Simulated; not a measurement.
# NiTe2: properties at the relaxed cell, part 2 of 3

This session takes NiTe2 and sets out to see whether it has a gap, which orbitals make up the states near it and how charge is shared and repeat the electronic structure at other levels of theory.

DFT PBE+D3(BJ), scalar-relativistic, plane waves, PAW. Steps at another level of theory say so in their titles or inputs.

### Step 5. Level of theory: r2SCAN

The COD entry's cell or inner coordinates are ideal or old and differ from later refinements, so a difference from it is no clean test against experiment.

input.yaml reads:

```yaml
crystal:
  lattice:
    - [3.8408305768, 0.0, 0.0]
    - [-1.9204152884, 3.3262568512, 0.0]
    - [0.0, 0.0, 5.1168428535]
  atoms:
    - { symbol: Ni, position: [0.0, 0.0, 0.0], spin: 2.0 }
    - { symbol: Te, position: [0.3333333333, 0.6666666667, 0.2561831359] }
    - { symbol: Te, position: [0.6666666667, 0.3333333333, 0.7438168641] }
basis:
  ecutwfc: 500
kpoints:
  mp_grid: { grid: [12, 12, 8] }
  band_path:
    path:
      - [[0.0, 0.0, 0.0], [0.5, 0.0, 0.0], [0.33333333, 0.33333333, 0.0], [0.0, 0.0, 0.0], [0.0, 0.0, 0.5], [0.5, 0.0, 0.5], [0.33333333, 0.33333333, 0.5], [0.0, 0.0, 0.5]]
      - [[0.5, 0.0, 0.5], [0.5, 0.0, 0.0]]
      - [[0.33333333, 0.33333333, 0.5], [0.33333333, 0.33333333, 0.0]]
    npoints: 14
hamiltonian:
  xc: r2scan
scf:
  occupations: { method: gaussian, width: 0.1 }
  n_extra_bands: 7
output:
  forces: true
  stress: true
  eigenvalues: true
  populations: true
  dos: { projected: true, de: 0.02, nscf_kmesh: { grid: [18, 18, 12] } }
  bader: true
magnetization:
  spin_polarized: true
```

Launch:

```bash
dft run input.yaml --threads 1 --pin off --max-ram 2560MiB --backend cpu --events-out ev --progress --plain --runs-dir out
```

The log of the run:

```text
Warning: RAYON_NUM_THREADS=1 ignored (pool sized by the plan → 1); use --threads N
scf.n_extra_bands = 7 over 25 filled bands (N_el = 50.0): the run solves 32 bands
Engine: dft, aarch64-unknown-linux-gnu
Pseudopotentials: kind: paw
Pseudopotential: Ni, paw, valence charge 18, recommended cutoff 500 eV (meta_gga), Ni.paw
Pseudopotential: Te, paw, valence charge 16, recommended cutoff 500 eV (meta_gga), Te.paw
Functional definition: r2SCAN
  parameter k0 = 0.174
  parameter k1 = 0.065
  parameter a1 = 4.9479
  exchange = r2scan_x(k0 = k0, k1 = k1, a1 = a1)
  correlation = r2scan_c
Crystal: 3 atoms, lattice volume = 65.371 Å³
Basis set: ecut = 500 eV, 1645 PW (Γ), exchange–correlation on 120×120×160 points (64 copies of the dense FFT grid, shifted against one another)
Bands: 32, of which v1, the nominal top of the filled ones, is band 25 counted from 1 (24 counted from 0)
Symmetry: 12 space group operations
Space group: P-3m1 (ITA 164), of the structure as read, at distance tolerance 4.0e-5 Å
Magnetic group: BNS 164.85 (UNI 1315), of the structure as read, at distance tolerance 4.0e-5 Å
k-points: 131 of 1152
Non-local potential: Ni, projectors of the file, l = 0: 3, l = 1: 2, l = 2: 3, l = 3: 1
Non-local potential: Te, projectors of the file, l = 0: 2, l = 1: 2, l = 2: 2, l = 3: 2
PAW form: soft (Blöchl's): semilocal exchange-correlation on the pseudo side does not see the compensation charge
PAW frozen core: Ni, regenerated for the run's functional (the file was generated under x = pbe(κ = 0.804, μ = 0.2195149727645171), c = pbe(β = 0.06672455060314922))
PAW frozen core: Te, regenerated for the run's functional (the file was generated under x = pbe(κ = 0.804, μ = 0.2195149727645171), c = pbe(β = 0.06672455060314922))
PAW one-centre angular grid: Ni, 590 points (default); XC on 160 Gauss nodes
PAW one-centre angular grid: Te, 590 points (default); XC on 160 Gauss nodes
Initial density: superposition of atomic densities (chi_scale 0.1, normalization cell)
Starting moments: Σ|m| = 2 μB on 1 of 3 sites
Initial wavefunctions: pseudopotential atomic-orbital guess
Functional: x = r2scan, c = r2scan; τ floored in thin density (d = 2e-4 eV/Å³)
iter 1 solved again at ethr=2.57e-3 eV; its pass at ethr=3.10e-3 eV (dr2=1.29e0 eV) is discarded
SCF iter   1: F=—  HF=-19832.995483 eV  |F-HF|=—  |Δ(HF+E_count)|=         —  Δρ=7.77e-2 (↑3.20e-2 ↓7.77e-2)  dr2=2.11e0  dr2_τ=2.09e-2  dr2_m=1.67e0  M=0.708 μB ∫|m|=1.254 μB  β_m=0.46  ethr=2.57e-3  ⟨swp⟩=3.0  Hψ=51057  notcnv=0
Mixer restart at iter 1: flushing history
preconditioner: auto → Kerker (q_TF=auto, 2.609 Å⁻¹)  [metal: Δε(μ)=0.014 eV  Ē_g=10.357 eV  σ=0.100 eV  W_gap=0.08  n_scr=22 (ndim 8)  ℏωp=21.5 eV  f_vac=0.001  D(μ)=1.55/eV (n_scr^D=8)]
spin=Collinear: Kerker preconditioning applied to the charge; magnetization (m = ρ↑ − ρ↓) channel mixes plain (no charge-response kernel on spin).
SCF iter   2: F=—  HF=-19833.895453 eV  |F-HF|=—  |Δ(HF+E_count)|=   9.00e-1  Δρ=3.67e-2 (↑2.57e-2 ↓3.67e-2)  dr2=6.78e-1  dr2_τ=4.34e-3  dr2_m=4.78e-1  M=0.643 μB ∫|m|=1.275 μB  β_m=0.86  ethr=2.57e-3  ⟨swp⟩=3.3  Hψ=14674  notcnv=0  defer=139  κ⁻¹=1.0e0(r=1)
SCF iter   3: F=—  HF=-19834.799379 eV  |F-HF|=—  |Δ(HF+E_count)|=   9.04e-1  Δρ=2.84e-2 (↑8.28e-3 ↓2.84e-2)  dr2=1.01e0  dr2_τ=2.07e-3  dr2_m=1.14e-1  M=0.459 μB ∫|m|=1.094 μB  β_m=0.69  ethr=1.36e-3  ⟨swp⟩=2.3  Hψ=11889  notcnv=0  defer=519  κ⁻¹=3.3e-1(r=2)
SCF iter   4: F=—  HF=-19835.268528 eV  |F-HF|=—  |Δ(HF+E_count)|=   4.69e-1  Δρ=2.11e-2 (↑7.04e-3 ↓2.11e-2)  dr2=7.39e-1  dr2_τ=8.13e-4  dr2_m=5.91e-2  M=0.407 μB ∫|m|=0.960 μB  β_m=0.30  ethr=1.36e-3  ⟨swp⟩=2.1  Hψ=10209  notcnv=0  defer=519  κ⁻¹=7.0e-3(r=3)
SCF iter   5: F=—  HF=-19835.310034 eV  |F-HF|=—  |Δ(HF+E_count)|=   4.15e-2  Δρ=9.82e-3 (↑9.51e-3 ↓9.82e-3)  dr2=7.07e-2  dr2_τ=7.62e-4  dr2_m=2.67e-2  M=0.252 μB ∫|m|=0.547 μB  β_m=0.30  ethr=1.36e-3  ⟨swp⟩=3.0  Hψ=17193  notcnv=0  defer=523  κ⁻¹=5.7e-4(r=4)
SCF iter   6: F=—  HF=-19835.465786 eV  |F-HF|=—  |Δ(HF+E_count)|=         —  Δρ=5.69e-3 (↑3.47e-3 ↓5.69e-3)  dr2=1.25e-2  dr2_τ=2.57e-4  dr2_m=8.77e-3  M=0.247 μB ∫|m|=0.492 μB  β_m=0.30  ethr=1.41e-4  ⟨swp⟩=2.1  Hψ=17595  notcnv=0  defer=521
Mixer restart at iter 6: flushing history
SCF iter   7: F=—  HF=-19835.497424 eV  |F-HF|=—  |Δ(HF+E_count)|=   3.16e-2  Δρ=4.96e-3 (↑4.44e-3 ↓4.96e-3)  dr2=2.01e-2  dr2_τ=1.47e-4  dr2_m=4.60e-3  M=0.246 μB ∫|m|=0.470 μB  β_m=0.30  ethr=2.50e-5  ⟨swp⟩=1.5  Hψ=11479  notcnv=0  defer=520  κ⁻¹=1.0e0(r=1)
[... 19 lines left out ...]
SCF iter  27: F=—  HF=-19835.566313 eV  |F-HF|=—  |Δ(HF+E_count)|=   2.01e-5  Δρ=2.57e-5 (↑2.57e-5 ↓1.30e-5)  dr2=6.61e-8  dr2_τ=7.18e-10  dr2_m=2.15e-7  M=0.014 μB ∫|m|=0.019 μB  β_m=1.00  ethr=3.88e-11  ⟨swp⟩=4.2  Hψ=24317  notcnv=0  defer=498  κ⁻¹=1.6e-5(r=8)
SCF iter  28: F=—  HF=-19835.566322 eV  |F-HF|=—  |Δ(HF+E_count)|=   8.74e-6  Δρ=2.01e-5 (↑5.03e-6 ↓2.01e-5)  dr2=3.15e-7  dr2_τ=3.58e-10  dr2_m=3.53e-8  M=0.006 μB ∫|m|=0.008 μB  β_m=1.00  ethr=3.88e-11  ⟨swp⟩=4.0  Hψ=23802  notcnv=0  defer=498  κ⁻¹=3.4e-5(r=8)
SCF iter  29: F=—  HF=-19835.566322 eV  |F-HF|=—  |Δ(HF+E_count)|=   3.73e-7  Δρ=1.45e-5 (↑1.47e-6 ↓1.45e-5)  dr2=9.95e-8  dr2_τ=1.58e-10  dr2_m=3.32e-8  M=0.006 μB ∫|m|=0.007 μB  β_m=1.00  ethr=3.88e-11  ⟨swp⟩=2.5  Hψ=15471  notcnv=0  defer=498  κ⁻¹=1.5e-5(r=8)
SCF iter  30: F=—  HF=-19835.566324 eV  |F-HF|=—  |Δ(HF+E_count)|=   1.46e-6  Δρ=3.83e-6 (↑1.44e-6 ↓3.83e-6)  dr2=3.36e-9  dr2_τ=3.04e-11  dr2_m=3.43e-9  M=0.001 μB ∫|m|=0.002 μB  β_m=1.00  ethr=3.88e-11  ⟨swp⟩=4.0  Hψ=22833  notcnv=0  defer=498  κ⁻¹=3.8e-5(r=8)
SCF iter  31: F=—  HF=-19835.566324 eV  |F-HF|=—  |Δ(HF+E_count)|=   6.86e-8  Δρ=2.80e-6 (↑1.32e-6 ↓2.80e-6)  dr2=1.01e-9  dr2_τ=1.01e-11  dr2_m=2.45e-9  M=0.002 μB ∫|m|=0.002 μB  β_m=1.00  ethr=6.71e-12  ⟨swp⟩=3.0  Hψ=16785  notcnv=0  defer=498  κ⁻¹=2.7e-5(r=8)
SCF iter  32: F=—  HF=-19835.566324 eV  |F-HF|=—  |Δ(HF+E_count)|=   1.17e-7  Δρ=1.52e-6 (↑7.74e-7 ↓1.52e-6)  dr2=3.73e-10  dr2_τ=3.84e-12  dr2_m=7.28e-10  M=0.001 μB ∫|m|=0.001 μB  β_m=1.00  ethr=2.03e-12  ⟨swp⟩=4.0  Hψ=22947  notcnv=0  defer=498  κ⁻¹=1.2e-5(r=8)
SCF iter  33: F=—  HF=-19835.566324 eV  |F-HF|=—  |Δ(HF+E_count)|=   1.08e-8  Δρ=8.51e-7 (↑8.51e-7 ↓4.93e-7)  dr2=2.13e-10  dr2_τ=1.56e-12  dr2_m=2.41e-10  M=0.000 μB ∫|m|=0.001 μB  β_m=1.00  ethr=1.00e-12  ⟨swp⟩=3.1  Hψ=17114  notcnv=0  defer=498  κ⁻¹=4.0e-6(r=8)
SCF iter  34: F=—  HF=-19835.566324 eV  |F-HF|=—  |Δ(HF+E_count)|=   6.29e-9  Δρ=5.79e-7 (↑5.79e-7 ↓2.68e-7)  dr2=1.20e-10  dr2_τ=1.45e-12  dr2_m=9.60e-11  M=0.000 μB ∫|m|=0.000 μB  β_m=1.00  ethr=1.00e-12  ⟨swp⟩=7.9  Hψ=38334  notcnv=0  κ⁻¹=6.8e-7(r=8)
SCF iter  35: F=—  HF=-19835.566324 eV  |F-HF|=—  |Δ(HF+E_count)|=   1.27e-9  Δρ=8.92e-7 (↑8.92e-7 ↓1.30e-7)  dr2=4.46e-10  dr2_τ=1.59e-12  dr2_m=1.16e-10  M=-0.000 μB ∫|m|=0.000 μB  β_m=1.00  ethr=1.00e-12  ⟨swp⟩=5.2  Hψ=33543  notcnv=0  κ⁻¹=1.2e-6(r=8)
SCF iter  36: F=-19835.566324 eV  HF=-19835.566324 eV  |F-HF|=4.73e-11  |Δ(HF+E_count)|=   2.77e-9  Δρ=4.49e-7 (↑1.68e-7 ↓4.49e-7)  dr2=2.22e-10  dr2_τ=5.11e-13  dr2_m=1.29e-11  M=-0.000 μB ∫|m|=0.000 μB  ethr=1.00e-12  ⟨swp⟩=3.6  Hψ=22830  notcnv=0
SCF 1 converged in 36 iterations: F = -19835.566324 eV  dr2 = 2.22e-10
WARN: the starting moments were not kept: the SCF closed with an absolute magnetisation of 1.7e-4 μB, where they sum to 2 μB in size (1 site). That is at most 0.1 of that sum. Measured as dr2_m measures the in/out step, that magnetisation stands 5.1e-8 eV from none, at or under the dr2_threshold of 1.0e-7 eV: it is no larger than a step whose dr2_m would equal this threshold. The system may hold no moment; this SCF shows only that its start led to no more than that. To try another start: raise the starting moments (crystal.atoms[].spin, magnetization.per_species, magnetization.initial_magnetization, or on a non-collinear deck that types none of these the spinor_matrix: blocks that start its atoms; where the total moment is fixed, keep their sum and leave initial_magnetization as it is; typed ones take the place of any that the run laid by itself, positive ones on a crystal's lanthanoids without a Hubbard term where scf.initial_density.shell_occupations: [] is typed) or, if the notice of its spin-set hold's release reads "site moments contracting" or "site moments show no strong build", lengthen the hold (scf.mixing.spin_hold: { on: { confirm: 4 } }). Each may lead to a state that holds a moment. A second SCF, from the converged charge density, with the starting moments and any scf.initial_density.shell_occupations laid on it anew, would have followed, and was not run: the deck does not ask for one (magnetization.retry_lost_moments is false, the default). To let it run, set magnetization.retry_lost_moments: true and run the deck again, where that key's refused combinations let it; where memory then withholds it, that run's warning says so.
this state was not tested for a lower state beside it, because the mixer in use, unlike msr1, does not test its closes by its own steps (another_mixer; see scf.mixing.algorithm and scf.lower_state_search)
NSCF: frozen V_eff on 129 k-points
NSCF: frozen V_eff on 394 k-points
SCF converged after 36 iterations
Magnetization: -0.0001 μB (24.9999 up, 25.0001 down)
Absolute magnetization: 0.0002 μB (∫|ρ↑−ρ↓|, with the PAW one-centre terms)
Spin contamination: 0.0000 ħ² per cell (⟨S²⟩ above its minimum at these occupations)
Per-site moments (μB) at R_I (Å): [(-0.00012779028616061815, 1.0625900084582582), (-6.569950526605885e-7, 1.0625900084582582), (-6.569950525804233e-7, 1.0625900084582582)]
Free energy (F): -19835.566324 eV
Harris-Foulkes:  -19835.566324 eV  (|F-HF|=4.73e-11)
Internal energy: -19835.556622 eV  (E = F + TS)
E sigma→0 (E₀):  -19835.561473 eV
Entropy (-TS):   -0.009701 eV (-3.234 meV/atom)
Fermi energy:    13.019464 eV
--- Per-component energies (eV) ---
  E_band       = -830.701357
  E_kinetic    = 646.570905
  E_local      = -6785.232349  (includes V_loc(G=0)·N_el)
  E_nonlocal   = 22.639684
  E_hartree    = 3477.145140
  E_xc         = -310.053739
  E_vxc        = -341.581701  (∫ρ·V_xc dr)
  E_paw        = -11020.574995  (= ΣΔE_a)
  E_vpaw       = -1349.603255  (= ΣTr[D̂ρ^β])
  E_aug_tail   = 0.000172  (compensation charges beyond the density's cutoff)
  E_vtau       = 22.216132  (kinetic-family band-sum trace: ∫τ·v_τ [+ j·A + Jᵃ·Aᵃ] dr)
  E_ewald      = -5866.321082
  E_core_change = 0.269642  (= ΣΔE_core)
  E_smearing   = -0.009701  (= −TS)
  E_closure    = 0.000000  (closes the sum)
  Σ components = -19835.566324   (vs F -19835.566324, Δ=0.00e0)
--- Forces (eV/Å), atoms counted from 1 ---
  atom   1  Ni     0.00000000     0.00000000     0.00000000
  atom   2  Te     0.00000000     0.00000000    -0.19073380
  atom   3  Te     0.00000000     0.00000000     0.19073380
  max |Σ_I F_I| component: 1.45e-19 eV/Å
--- Stress (GPa, compression-positive) ---
        2.368798       0.000000      -0.000000
        0.000000       2.368798       0.000000
        0.000000      -0.000000       2.882251
  P = ⅓ Tr σ = 2.5399 GPa (25.399 kbar)
--- Band table (eV; the first three rows and the last of 262) ---
  k-point 0 ↑: bands = ["-94.2556", "-53.2026", "-53.2026", "-53.1601", "-25.2653", "-25.2653", "-25.2595", "-25.2533", "-25.2307", "-25.2307", "-25.2137", "-25.2137", "-25.2135", "-25.2135", "-1.6614", "2.3160", "6.3542", "9.0955", "9.0955", "10.6019", "10.6019", "11.0599", "13.2081", "13.2081", "13.7858", "13.7858", "15.7150", "16.8646", "19.0996", "19.8574", "19.8574", "23.0326"]
  k-point 1 ↑: bands = ["-94.2556", "-53.2026", "-53.2026", "-53.1601", "-25.2644", "-25.2644", "-25.2593", "-25.2535", "-25.2327", "-25.2327", "-25.2146", "-25.2146", "-25.2115", "-25.2115", "-1.5767", "1.9714", "6.8151", "9.1177", "9.1177", "10.5980", "10.5980", "11.0652", "13.0250", "13.0250", "13.9950", "13.9950", "15.2904", "16.9765", "19.2268", "19.5951", "19.5951", "22.4296"]
  k-point 2 ↑: bands = ["-94.2556", "-53.2026", "-53.2026", "-53.1601", "-25.2620", "-25.2620", "-25.2587", "-25.2539", "-25.2376", "-25.2376", "-25.2145", "-25.2145", "-25.2092", "-25.2092", "-1.3256", "1.2385", "7.8742", "9.1731", "9.1731", "10.5888", "10.5888", "11.0815", "12.7476", "12.7476", "14.2755", "14.3431", "14.3431", "17.3066", "19.1017", "19.1017", "19.4562", "21.5692"]
  k-point 130 ↓: bands = ["-94.2557", "-53.2034", "-53.2034", "-53.1602", "-25.2638", "-25.2638", "-25.2536", "-25.2466", "-25.2376", "-25.2376", "-25.2094", "-25.2091", "-25.2091", "-25.2085", "1.3589", "1.3589", "6.9989", "6.9989", "7.5547", "8.6252", "10.4096", "10.4096", "10.7083", "10.9804", "10.9804", "15.4929", "15.4929", "20.6322", "20.6322", "20.8532", "21.4665", "21.8061"]
--- Löwdin populations: 3 sites ---
  site symbol       q [e]    m [muB]
     0     Ni     17.5691    -0.0001
     1     Te     16.0586    -0.0000
     2     Te     16.0586    -0.0000
  spilling = 0.006273 (of n_electrons = 50.000000)
--- Bader charges: 3 sites ---
  site symbol  charge [e]  shift [e]    m [muB]
     0     Ni      0.0634     0.0074    -0.0001
     1     Te     -0.0317     0.0037     0.0000
     2     Te     -0.0317     0.0037     0.0000
  estimated error of the sums over rays = 2.7e-4 e
```

It took 6.5 min on 1 thread of Arm Neoverse V1, shared host; peak memory 1.2 GiB.

By site:

```
atom  Löwdin electrons  Bader charge (e)  Bader volume (Å³)
 Ni1             17.57             +0.06               12.5
 Te2             16.06             -0.03               26.4
 Te3             16.06             -0.03               26.4
```

The Löwdin counts miss 0.31 of the 50 electrons, which the atomic orbitals do not span, so they are no charges.

From bands.tsv, the levels nearest the Fermi level at the path's corners, in eV from the Fermi level:

```tsv
point	band 24 up	band 24 dn	band 25 up	band 25 dn	band 26 up	band 26 dn	band 27 up	band 27 dn
Γ	0.19	0.19	0.77	0.77	0.77	0.77	2.70	2.70
M	-2.23	-2.23	-1.94	-1.94	-0.10	-0.10	2.22	2.22
K	-1.67	-1.67	-1.67	-1.67	-0.37	-0.37	-0.37	-0.37
Γ	0.19	0.19	0.77	0.77	0.77	0.77	2.70	2.70
A	-0.56	-0.56	-0.56	-0.56	1.73	1.73	1.73	1.73
L	-2.21	-2.21	-0.36	-0.36	0.21	0.21	1.25	1.25
H	-2.04	-2.04	-2.04	-2.04	2.47	2.47	2.47	2.47
A	-0.56	-0.56	-0.56	-0.56	1.73	1.73	1.73	1.73
L	-2.21	-2.21	-0.36	-0.36	0.21	0.21	1.25	1.25
M	-2.23	-2.23	-1.94	-1.94	-0.10	-0.10	2.22	2.22
H	-2.04	-2.04	-2.04	-2.04	2.47	2.47	2.47	2.47
K	-1.67	-1.67	-1.67	-1.67	-0.37	-0.37	-0.37	-0.37
```

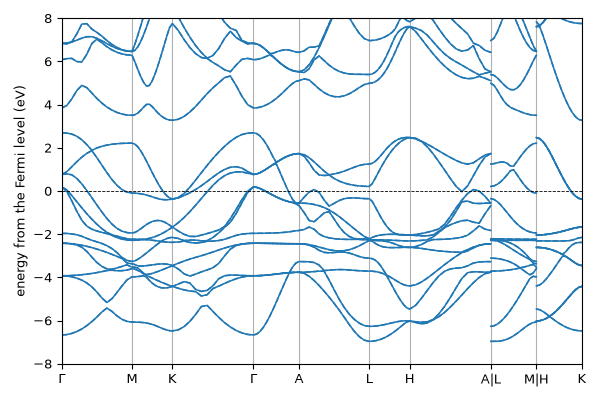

Bands along the path. Spin down is dashed. Deeper bands lie below the window drawn.

Counts of states by energy window (eV from the Fermi level), total and by projection:

| from | to | total | Ni 4s | Ni 3d | Te 5p |
| --- | --- | --- | --- | --- | --- |
| -7 | -6 | 1.12 | 0.12 | 0.07 | 0.88 |
| -6 | -5 | 1.62 | 0.08 | 0.18 | 1.26 |
| -5 | -4 | 1.73 | 0.06 | 0.39 | 1.18 |
| -4 | -3 | 3.57 | 0.05 | 1.68 | 1.72 |
| -3 | -2 | 5.86 | 0.06 | 4.59 | 1.07 |
| -2 | -1 | 2.81 | 0.02 | 1.54 | 1.11 |
| -1 | 0 | 1.26 | 0.01 | 0.36 | 0.80 |
| 0 | 1 | 1.70 | 0.02 | 0.51 | 1.05 |
| 1 | 2 | 1.83 | 0.02 | 0.38 | 1.34 |
| 2 | 3 | 0.49 | 0.00 | 0.07 | 0.40 |
| 3 | 4 | 0.27 | 0.10 | 0.01 | 0.05 |
| 4 | 5 | 1.12 | 0.31 | 0.02 | 0.19 |
| 5 | 6 | 1.68 | 0.24 | 0.02 | 0.18 |

Below -7 eV lie 32 or so more states.

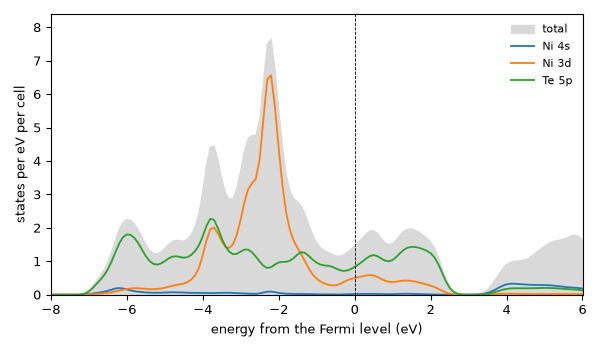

Total and projected density of states, smoothed over about 0.40 eV.

[end of part 2 of 3]
